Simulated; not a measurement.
# Phonons of AlN under compression and expansion

AlN (space group Fm3̄m, No. 225), a = 4.010 Å. Phonons computed with LDA in the unnamed code at this volume V and at 0.97 and 1.03 V.

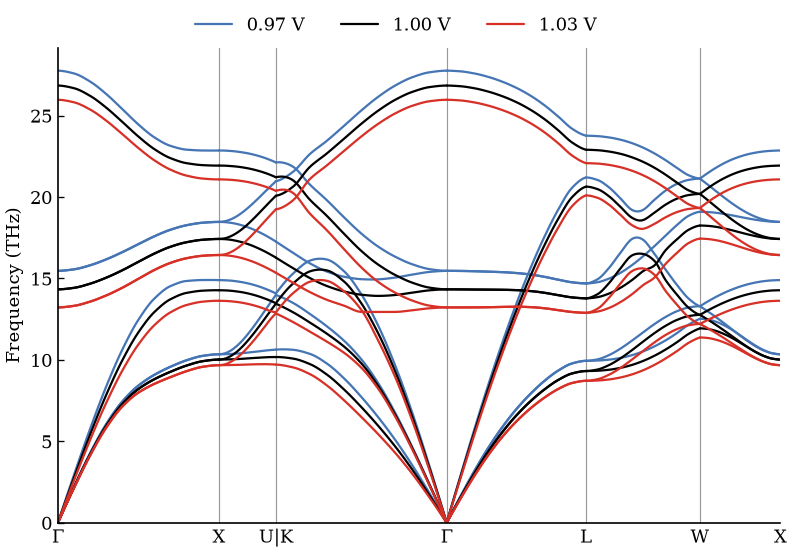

From 97 to 103 % of the volume the highest frequency goes from 27.76 THz to 25.97 THz. Every branch softens as the crystal expands.

AlN normally takes another structure (P6₃mc).

Wall times in the study that this comes from, which may hold more runs than are used here (unnamed code, LDA, AlN, 2 atoms, cutoff 420 eV), all on 4 threads of Arm Neoverse V1, shared host:

| run | k-mesh | q-mesh | runs | wall time |
| --- | --- | --- | --- | --- |
| SCF | 8×8×8 | – | 1 | 0.27 s |
| cell relaxation | 8×8×8 | – | 1 | 0.81 s |
| cell relaxation | 10×10×10 | – | 1 | 0.95 s |
| cell relaxation | 12×12×12 | – | 1 | 0.85 s |
| DFPT phonons and Raman tensors | 12×12×12 | – | 1 | 26 s |
| DFPT phonons | 12×12×12 | 4×4×4 | 3 | 33 to 35 s each |
| SCF | 12×12×12 | – | 2 | 0.35 to 0.42 s each |
